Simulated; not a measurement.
# Optical response of LiTaO₃

LiTaO₃ (space group R3c, No. 161), a = 5.154 Å and c = 13.783 Å. The program computed the response with PBE, for independent particles, on a mesh of 6 × 6 × 6 k-points, with Gaussian lines of 0.17 eV full width.

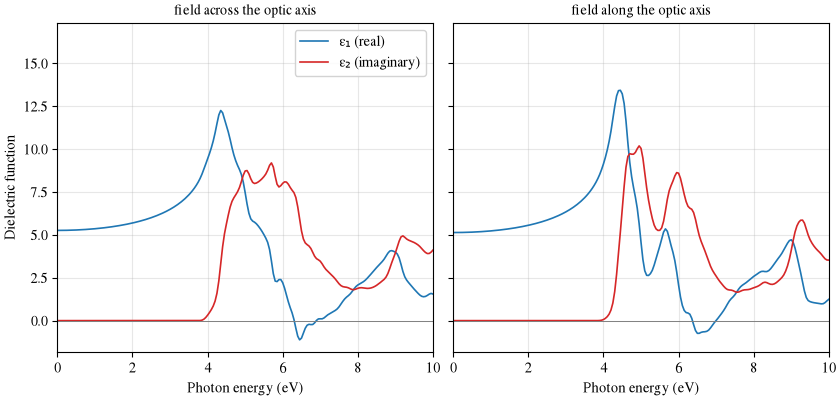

The curve of ε₁ starts from ε∞ = 5.26 with the field across the optic axis, which gives a refractive index of 2.29 for light well below the gap. ε₂ is largest at 5.7 eV (9.20) and almost as large at 5.0 eV, with a further clear peak at 9.2 eV. ε₁ dips below zero between 6.3 and 6.9 eV. With the field along the optic axis, ε₁ starts from 5.14 (an index of 2.27). ε₂ is largest at 5.0 eV, where it reaches 10.2, with further clear peaks at 6.0 and 9.3 eV. ε₁ dips below zero between 6.4 and 7.0 eV. The smallest vertical gap on the mesh is 3.93 eV.

Small bumps, above all near the onset, can be left over from the k-mesh. Excitons are missing, so measured absorption is stronger near its onset. Local fields are left out too. PBE as a rule gives too small a gap, so direct absorption probably starts at a higher energy in the real crystal. Spin–orbit coupling, sizeable for Ta, isn't included.

Run time: 32 s on 4 threads of Intel Xeon Platinum 8488C (Sapphire Rapids), shared host (SCF and optical response, PBE, LiTaO3, 10 atoms, k-mesh 5×5×5, cutoff 420 eV, dense mesh 6×6×6).
